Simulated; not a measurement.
**Run report: Zr₁₆O₃₃ (charge −1), single-point calculation (part 1 of 3)**

Zr₁₆O₃₃ (defect cell, 49 atoms in the cell, total charge −1), computed with DFT PBE, scalar-relativistic, plane waves, PAW, spin-polarised.

The structure derives from an entry of the Crystallography Open Database.

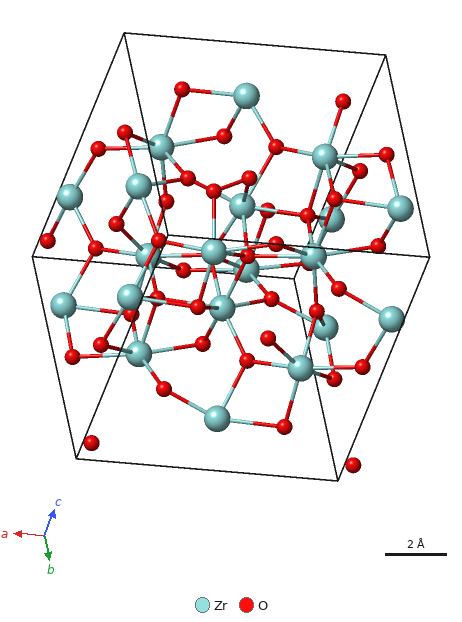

Fig. 1: The input geometry (ball-and-stick view of the cell of the calculation, seen at an oblique angle). An atom can appear more than once, as a periodic image.

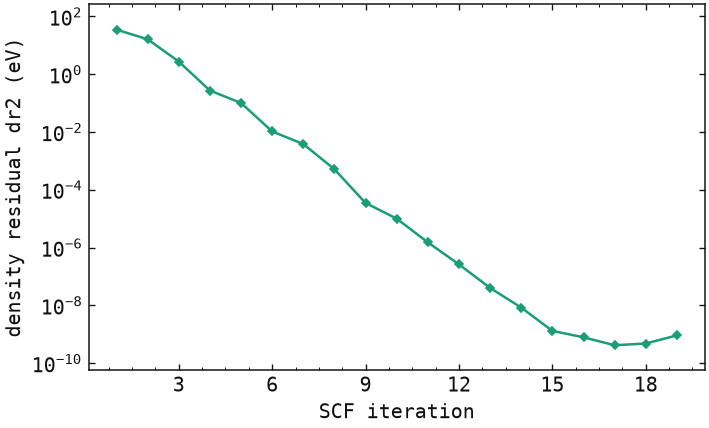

Fig. 2: Convergence of the self-consistent field: density residual dr2 against the SCF iteration. The residual falls almost steadily, with no more than small rises.

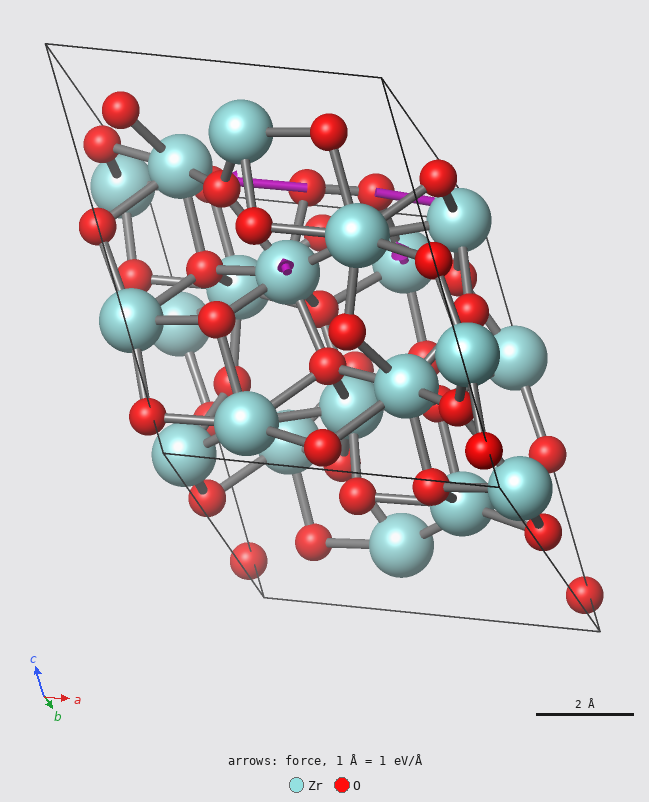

Fig. 3: Forces on the atoms as pink arrows (ball-and-stick view of the cell of the calculation, seen at an oblique angle); the smallest are left out. The largest act on O32, O49 (1.90 eV/Å); Zr4 (0.58 eV/Å). Atoms are counted from 1 in the order of the input and aren't labelled in the picture. The geometry is not a stationary point of this energy.

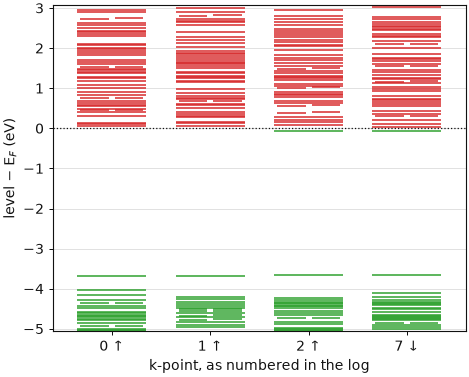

Fig. 4: Kohn–Sham levels near the Fermi level (dotted) at the few k-points that the log prints; levels within 0.02 eV of each other stand side by side. The system is metallic on the full mesh.

The input and output of the run follow.

Input file:
```yaml
crystal:
  lattice:
    - [-5.26, 5.068, 5.077]
    - [5.26, -5.068, 5.077]
    - [5.26, 5.068, -5.077]
  atoms:
    - { symbol: Zr, position: [0.7393601086, 0.357875255, 0.3516005684] }
    - { symbol: Zr, position: [0.2392226495, 0.8543859088, 0.3481729375] }
    - { symbol: Zr, position: [0.2393264103, 0.3621489543, 0.8482584411], spin: 0.2 }
    - { symbol: Zr, position: [0.7486871568, 0.8807585766, 0.8419227888] }
    - { symbol: Zr, position: [0.2554854519, 0.1406978623, 0.1433238027] }
    - { symbol: Zr, position: [0.7564709809, 0.6351784534, 0.1632895115] }
    - { symbol: Zr, position: [0.7598507905, 0.1485967278, 0.6472492637] }
    - { symbol: Zr, position: [0.2611912327, 0.6398671993, 0.6526895821] }
    - { symbol: Zr, position: [0.0003887332, 0.1048366505, 0.3608665465] }
    - { symbol: Zr, position: [0.5065392861, 0.6100202067, 0.3702233633] }
    - { symbol: Zr, position: [0.502406033, 0.1070665398, 0.8641825922] }
    - { symbol: Zr, position: [0.0006187989, 0.6143273478, 0.8688411287] }
    - { symbol: Zr, position: [0.9922929124, 0.3878296926, 0.1332220627] }
    - { symbol: Zr, position: [0.487671069, 0.8889997715, 0.1293190062] }
    - { symbol: Zr, position: [0.4736326386, 0.3696850277, 0.6118152195] }
    - { symbol: Zr, position: [0.999182759, 0.9003019817, 0.6328637153] }
    - { symbol: O, position: [0.8961906857, 0.2527697389, 0.2751559703] }
    - { symbol: O, position: [0.4019633732, 0.7543962642, 0.2754614642] }
    - { symbol: O, position: [0.3711434006, 0.2261813931, 0.7564172349] }
    - { symbol: O, position: [0.9188662208, 0.7738559978, 0.7783960066] }
    - { symbol: O, position: [0.2305998239, 0.3808887754, 0.2305696181] }
    - { symbol: O, position: [0.7215851401, 0.872030559, 0.2235499632] }
    - { symbol: O, position: [0.7229036406, 0.3819314969, 0.7222368079] }
    - { symbol: O, position: [0.2281694455, 0.8730558608, 0.7216094483] }
    - { symbol: O, position: [0.9799881456, 0.0280680639, 0.0975796124] }
    - { symbol: O, position: [0.4690977935, 0.4929907325, 0.1078525402] }
    - { symbol: O, position: [0.4776816962, 0.0091959579, 0.5981471048] }
    - { symbol: O, position: [0.9741985025, 0.5032670103, 0.6032525295] }
    - { symbol: O, position: [0.6477774872, 0.1263196439, 0.3951441855] }
    - { symbol: O, position: [0.1595392522, 0.6258328186, 0.4038280263] }
    - { symbol: O, position: [0.1483054161, 0.1313975079, 0.8962965378] }
    - { symbol: O, position: [0.75535826, 0.697062488, 0.9459186679], spin: 0.2 }
    - { symbol: O, position: [0.7236656721, 0.377776151, 0.1113558381] }
    - { symbol: O, position: [0.2232021305, 0.8804897108, 0.1115301797] }
    - { symbol: O, position: [0.2215405768, 0.3770672433, 0.6005370179], spin: 0.2 }
    - { symbol: O, position: [0.7272583728, 0.8870383454, 0.6027870709] }
    - { symbol: O, position: [0.5149627438, 0.3623402028, 0.383159005] }
    - { symbol: O, position: [0.0192862518, 0.8675434935, 0.3875206732] }
    - { symbol: O, position: [0.0185809699, 0.3688615228, 0.8860040687] }
    - { symbol: O, position: [0.5246484718, 0.8672968815, 0.8868736842] }
    - { symbol: O, position: [0.2587637565, 0.1232459379, 0.3909758933] }
    - { symbol: O, position: [0.7712578189, 0.6332416267, 0.4080995854] }
    - { symbol: O, position: [0.7654158149, 0.1391569466, 0.896700006] }
    - { symbol: O, position: [0.2665933295, 0.6335190772, 0.9019541717] }
    - { symbol: O, position: [0.4731352869, 0.1119969682, 0.0922380396] }
    - { symbol: O, position: [0.9843687498, 0.6094168227, 0.1037435831] }
    - { symbol: O, position: [0.9763803668, 0.1224861023, 0.5948306564] }
    - { symbol: O, position: [0.494919263, 0.6184425962, 0.6110333029] }
    - { symbol: O, position: [0.5745932603, 0.5504104757, 0.8898559729], spin: 0.2 }
magnetization:
  spin_polarized: true
total_charge: -1
basis:
  ecutwfc: 420
  fft_grid_basis: typed
kpoints:
  mp_grid: { grid: [2, 2, 2] }
hamiltonian:
  xc: pbe
  pseudopotentials: { kind: paw }
scf:
  occupations: { method: gaussian, width: 0.05 }
output:
  forces: true
  stress: false
  eigenvalues: true
  bader: true
  write_density: true
  volumetric_format: npy
  populations: true
```

Launch command:
```bash
dft run input.yaml --threads 4 --pin off --max-ram 10240MiB --backend cpu --events-out ev --progress --plain --runs-dir out
```

What the program printed:
```
Engine: dft, x86_64-unknown-linux-gnu
Pseudopotentials: kind: paw
Pseudopotential: Zr, paw, valence charge 12, recommended cutoff 420 eV (normal), Zr.paw
Pseudopotential: O, paw, valence charge 6, recommended cutoff 420 eV (normal), O.paw
Functional definition: PBE
  parameter kappa = 0.804
  parameter beta = 0.06672455060314922
  exchange = pbe_x(kappa = kappa, mu = beta*pi^2/3)
  correlation = pbe_c(beta = beta)
Crystal: 49 atoms, lattice volume = 541.364 Å³
Basis set: ecut = 420 eV, 10541 PW (Γ), exchange–correlation on 120×120×120 points (8 copies of the dense FFT grid, shifted against one another)
Bands: 245, of which v1, the nominal top of the filled ones, is band 196 counted from 1 (195 counted from 0)
Symmetry: 1 space group operations
Space group: P1 (ITA 1), of the structure as read, at distance tolerance 8.2e-5 Å
Magnetic group: BNS 1.1 (UNI 1), of the structure as read, at distance tolerance 8.2e-5 Å
k-points: 8
Non-local potential: Zr, projectors of the file, l = 0: 3, l = 1: 2, l = 2: 2, l = 3: 2
Non-local potential: O, projectors of the file, l = 0: 2, l = 1: 2, l = 2: 1
PAW form: soft (Blöchl's): semilocal exchange-correlation on the pseudo side does not see the compensation charge
PAW one-centre angular grid: Zr, 590 points (default); XC on 64 Gauss nodes
PAW one-centre angular grid: O, 110 points (default); XC on 64 Gauss nodes
Initial density: superposition of atomic densities (chi_scale 0.1, normalization cell, long waves kept (reshape's long-wave potential 0.16 eV rms))
Starting moments: Σ|m| = 0.8 μB on 4 of 49 sites
Initial wavefunctions: pseudopotential atomic-orbital guess
Functional: x = pbe(κ = 0.804, μ = 0.2195149727645171), c = pbe(β = 0.06672455060314922)
SCF iter   1: F=—  HF=-85733.390565 eV  |F-HF|=—  |Δ(HF+E_count)|=         —  Δρ=3.67e-2 (↑3.67e-2 ↓3.32e-2)  dr2=3.48e1  dr2_m=8.49e-2  M=0.020 μB ∫|m|=0.146 μB  β_m=0.30  ethr=3.10e-3  ⟨swp⟩=4.2  Hψ=14559  notcnv=0  defer=192
Mixer restart at iter 1: flushing history
preconditioner: auto → Kerker (q_TF=auto, 2.584 Å⁻¹)  [metal: Δε(μ)=0.021 eV  Ē_g=11.438 eV  σ=0.050 eV  W_gap=0.23  n_scr=156 (ndim 8)  ℏωp=25.9 eV  f_vac=0.000  D(μ)=17.91/eV (n_scr^D=136)]
spin=Collinear: Kerker preconditioning applied to the charge; magnetization (m = ρ↑ − ρ↓) channel mixes plain (no charge-response kernel on spin).
SCF iter   2: F=—  HF=-85729.759552 eV  |F-HF|=—  |Δ(HF+E_count)|=    3.63e0  Δρ=2.44e-2 (↑2.44e-2 ↓2.29e-2)  dr2=1.62e1  dr2_m=4.81e-2  M=0.016 μB ∫|m|=0.102 μB  β_m=0.54  ethr=3.10e-3  ⟨swp⟩=2.0  Hψ=6799  notcnv=0  defer=606
SCF iter   3: F=—  HF=-85730.677435 eV  |F-HF|=—  |Δ(HF+E_count)|=   9.18e-1  Δρ=9.19e-3 (↑8.90e-3 ↓9.19e-3)  dr2=2.74e0  dr2_m=2.73e-3  M=0.011 μB ∫|m|=0.037 μB  β_m=0.72  ethr=3.10e-3  ⟨swp⟩=3.0  Hψ=6856  notcnv=0  defer=618
SCF iter   4: F=—  HF=-85730.990472 eV  |F-HF|=—  |Δ(HF+E_count)|=   3.13e-1  Δρ=3.45e-3 (↑3.40e-3 ↓3.45e-3)  dr2=2.72e-1  dr2_m=1.94e-4  M=-0.003 μB ∫|m|=0.007 μB  β_m=0.81  ethr=7.00e-4  ⟨swp⟩=2.8  Hψ=6852  notcnv=0  defer=594
SCF iter   5: F=—  HF=-85731.075937 eV  |F-HF|=—  |Δ(HF+E_count)|=   8.55e-2  Δρ=1.56e-3 (↑1.56e-3 ↓1.55e-3)  dr2=1.01e-1  dr2_m=1.25e-5  M=-0.004 μB ∫|m|=0.005 μB  β_m=0.84  ethr=6.96e-5  ⟨swp⟩=2.0  Hψ=6222  notcnv=0  defer=594
preconditioner: auto → Resta (q_TF=auto, 2.584 Å⁻¹)  ε∞=4.3  [insulator: Δε(μ)=0.066 eV  Ē_g=16.767 eV  σ=0.050 eV  W_gap=0.54  n_scr=156 (ndim 8)  ℏωp=30.2 eV  f_vac=0.000  D(μ)=11.28/eV (n_scr^D=62)  ε∞_Penn≈4.3]
spin=Collinear: Resta preconditioning applied to the charge; magnetization (m = ρ↑ − ρ↓) channel mixes plain (no charge-response kernel on spin).
SCF iter   6: F=—  HF=-85731.068615 eV  |F-HF|=—  |Δ(HF+E_count)|=   7.32e-3  Δρ=5.90e-4 (↑5.81e-4 ↓5.90e-4)  dr2=1.04e-2  dr2_m=2.32e-6  M=-0.005 μB ∫|m|=0.007 μB  β_m=0.88  ethr=2.59e-5  ⟨swp⟩=2.0  Hψ=6222  notcnv=0  defer=594
SCF iter   7: F=—  HF=-85731.069877 eV  |F-HF|=—  |Δ(HF+E_count)|=   1.26e-3  Δρ=4.19e-4 (↑4.19e-4 ↓4.17e-4)  dr2=3.82e-3  dr2_m=2.89e-7  M=-0.006 μB ∫|m|=0.006 μB  β_m=0.80  ethr=2.67e-6  ⟨swp⟩=2.1  Hψ=5803  notcnv=0  defer=594
SCF iter   8: F=—  HF=-85731.069641 eV  |F-HF|=—  |Δ(HF+E_count)|=   2.36e-4  Δρ=1.64e-4 (↑1.64e-4 ↓1.63e-4)  dr2=5.11e-4  dr2_m=1.62e-8  M=-0.005 μB ∫|m|=0.006 μB  β_m=0.71  ethr=9.77e-7  ⟨swp⟩=2.0  Hψ=6318  notcnv=0  defer=594
SCF iter   9: F=—  HF=-85731.069675 eV  |F-HF|=—  |Δ(HF+E_count)|=   3.46e-5  Δρ=3.79e-5 (↑3.70e-5 ↓3.79e-5)  dr2=3.48e-5  dr2_m=7.73e-9  M=-0.005 μB ∫|m|=0.006 μB  β_m=0.77  ethr=1.31e-7  ⟨swp⟩=2.0  Hψ=5996  notcnv=0  defer=594
SCF iter  10: F=—  HF=-85731.069698 eV  |F-HF|=—  |Δ(HF+E_count)|=   2.23e-5  Δρ=1.78e-5 (↑1.78e-5 ↓1.76e-5)  dr2=1.00e-5  dr2_m=2.85e-9  M=-0.005 μB ∫|m|=0.005 μB  β_m=0.80  ethr=8.90e-9  ⟨swp⟩=2.0  Hψ=6030  notcnv=0  defer=594
SCF iter  11: F=—  HF=-85731.069701 eV  |F-HF|=—  |Δ(HF+E_count)|=   3.24e-6  Δρ=8.82e-6 (↑8.55e-6 ↓8.82e-6)  dr2=1.51e-6  dr2_m=3.39e-9  M=-0.005 μB ∫|m|=0.005 μB  β_m=0.76  ethr=2.56e-9  ⟨swp⟩=2.0  Hψ=6032  notcnv=0  defer=594
SCF iter  12: F=—  HF=-85731.069701 eV  |F-HF|=—  |Δ(HF+E_count)|=   1.29e-7  Δρ=3.97e-6 (↑3.69e-6 ↓3.97e-6)  dr2=2.61e-7  dr2_m=3.39e-9  M=-0.005 μB ∫|m|=0.005 μB  β_m=0.73  ethr=3.87e-10  ⟨swp⟩=2.0  Hψ=5976  notcnv=0  defer=594
SCF iter  13: F=—  HF=-85731.069701 eV  |F-HF|=—  |Δ(HF+E_count)|=   8.74e-8  Δρ=1.59e-6 (↑1.30e-6 ↓1.59e-6)  dr2=3.99e-8  dr2_m=1.96e-9  M=-0.005 μB ∫|m|=0.005 μB  β_m=0.74  ethr=2.56e-11  ⟨swp⟩=10.5  Hψ=17304  notcnv=0
SCF iter  14: F=—  HF=-85731.069701 eV  |F-HF|=—  |Δ(HF+E_count)|=   8.35e-9  Δρ=9.30e-7 (↑8.69e-7 ↓9.30e-7)  dr2=8.32e-9  dr2_m=1.87e-9  M=-0.004 μB ∫|m|=0.005 μB  β_m=0.78  ethr=1.02e-11  ⟨swp⟩=3.0  Hψ=8664  notcnv=0
SCF iter  15: F=—  HF=-85731.069701 eV  |F-HF|=—  |Δ(HF+E_count)|=   4.86e-9  Δρ=6.60e-7 (↑6.60e-7 ↓6.23e-7)  dr2=1.30e-9  dr2_m=1.71e-9  M=-0.004 μB ∫|m|=0.005 μB  β_m=0.89  ethr=2.13e-12  ⟨swp⟩=3.0  Hψ=7353  notcnv=0
SCF iter  16: F=—  HF=-85731.069701 eV  |F-HF|=—  |Δ(HF+E_count)|=   3.68e-9  Δρ=6.19e-7 (↑6.19e-7 ↓5.70e-7)  dr2=7.80e-10  dr2_m=1.58e-9  M=-0.004 μB ∫|m|=0.004 μB  β_m=0.95  ethr=1.00e-12  ⟨swp⟩=3.0  Hψ=7033  notcnv=0
SCF iter  17: F=—  HF=-85731.069701 eV  |F-HF|=—  |Δ(HF+E_count)|=   5.56e-9  Δρ=5.51e-7 (↑5.37e-7 ↓5.51e-7)  dr2=4.14e-10  dr2_m=1.36e-9  M=-0.004 μB ∫|m|=0.004 μB  β_m=0.97  ethr=1.00e-12  ⟨swp⟩=3.0  Hψ=7528  notcnv=0
SCF iter  18: F=—  HF=-85731.069701 eV  |F-HF|=—  |Δ(HF+E_count)|=   5.84e-9  Δρ=5.06e-7 (↑5.06e-7 ↓5.00e-7)  dr2=4.76e-10  dr2_m=1.14e-9  M=-0.003 μB ∫|m|=0.004 μB  β_m=0.99  ethr=1.00e-12  ⟨swp⟩=3.0  Hψ=7739  notcnv=0
SCF iter  19: F=-85731.069701 eV  HF=-85731.069701 eV  |F-HF|=3.49e-10  |Δ(HF+E_count)|=   2.06e-8  Δρ=3.47e-7 (↑3.47e-7 ↓3.43e-7)  dr2=9.07e-10  dr2_m=3.63e-10  M=-0.002 μB ∫|m|=0.002 μB  ethr=1.00e-12  ⟨swp⟩=4.3  Hψ=10773  notcnv=0
SCF 1 converged in 19 iterations: F = -85731.069701 eV  dr2 = 9.07e-10
  greatest PAW one-centre occupation: 0.995 electrons in one spin orbital (limit 2), on the Zr atom at site 3 (counted from 0), in its partial waves of l = 0
SCF converged after 19 iterations
Magnetization: -0.0020 μB (195.4990 up, 195.5010 down)
Absolute magnetization: 0.0021 μB (∫|ρ↑−ρ↓|, with the PAW one-centre terms)
Spin contamination: 0.0000 ħ² per cell (⟨S²⟩ above its minimum at these occupations)
Per-site moments (μB) at R_I (Å): [(-1.4427846523667395e-5, 0.8395614537646966), (-1.667761493175539e-5, 0.8406785101554833), (-0.00013287879106606515, 0.8532577894683074), (-0.00010235619920509694, 0.8421477949933361), (-2.9193343780802836e-5, 0.8362887081637851), (-2.8334723830671867e-5, 0.8598285393462445), (-1.3483555602257005e-5, 0.8341006798802216), (-1.0036979754623541e-5, 0.833665130031086), (-3.3848081424857415e-5, 0.8382735532589779), (-3.60813606309853e-5, 0.8412239800761961), (-4.845575059433422e-5, 0.8345195564389672), (-3.1805316303080954e-5, 0.8438921298321023), (-1.6177358494392217e-5, 0.8334970519196265), (-1.2227070851225343e-5, 0.8379184811526824), (-2.4175246633299102e-5, 0.8385573589949619), (-2.1221162628248588e-5, 0.841536811630201), (9.569371724125439e-8, 0.8382735532589779), (-2.2441891410269176e-9, 0.8412239800761961), (5.4493004423446215e-6, 0.8345195564389672), (-7.425562546710873e-6, 0.8438921298321023), (-2.068471676821719e-6, 0.8334970519196265), (2.8279891760166543e-6, 0.8379184811526824), (-5.3759489465278726e-6, 0.8385573589949619), (-9.278479236743001e-8, 0.841536811630201), (-6.624598826215503e-6, 0.8421477949933361), (1.8224914828726584e-6, 0.8532577894683074), (1.2255681630948395e-6, 0.8406785101554833), (-9.189811127208014e-7, 0.8395614537646966), (4.1311293371365323e-7, 0.8341006798802216), (-2.753115362607039e-7, 0.833665130031086), (2.0958990384689893e-6, 0.8362887081637851), (-0.00019416787218655985, 0.6006305505158653), (-2.185176992482719e-6, 0.8598285393462445), (5.033787485087407e-7, 0.8853024861863512), (-9.776103361948533e-6, 0.8714215336767732), (-9.784528992181974e-6, 0.8612123848654085), (1.4342396928636856e-6, 0.8756790187801735), (1.9045065593177226e-6, 0.8827128197745016), (7.753492152012716e-7, 0.875467733104493), (-5.514711239526207e-7, 0.8815824215351513), (-2.726393715637325e-6, 0.8426832087438141), (-2.366030084867096e-6, 0.8830848048404004), (-3.915444375931415e-6, 0.8753504516694451), (-6.25059371598666e-7, 0.8704451612011468), (-5.640027766025526e-7, 0.8760330638317404), (-3.000071580313562e-6, 0.8607024413950944), (3.4617622312975005e-7, 0.8789629776280306), (-1.3409044009144316e-6, 0.8895583689534381), (-0.0001651511004166467, 0.6006305505158653)]
Free energy (F): -85731.069701 eV
Harris-Foulkes:  -85731.069701 eV  (|F-HF|=3.49e-10)
Internal energy: -85731.055609 eV  (E = F + TS)
E sigma→0 (E₀):  -85731.062655 eV
Entropy (-TS):   -0.014092 eV (-0.288 meV/atom)
Fermi energy:    15.372542 eV
--- Per-component energies (eV) ---
  E_band       = -1091.776870
  E_kinetic    = 11221.708081
  E_local      = -18961.697787  (includes V_loc(G=0)·N_el)
  E_nonlocal   = 2800.195962
  E_hartree    = 6263.888413
  E_xc         = -5078.395875
  E_vxc        = -6236.953456  (∫ρ·V_xc dr)
  E_paw        = -52466.356392  (= ΣΔE_a)
  E_vpaw       = -2442.889374  (= ΣTr[D̂ρ^β])
  E_aug_tail   = 0.082055  (compensation charges beyond the density's cutoff)
  E_ewald      = -29510.480067
  E_smearing   = -0.014092  (= −TS)
  E_closure    = -0.000000  (closes the sum)
  E_deformation_potential = -21.281579  (in the stress; not in F)
  Σ components = -85731.069701   (vs F -85731.069701, Δ=0.00e0)
```

Cost: a run of the calculation behind this (49 atoms in its input) took 2.2 min of wall time on 4 threads of Intel Xeon 6975P-C (Granite Rapids), with a peak memory of 3.7 GiB. The host was shared, so the time is rough. The program was a development build.
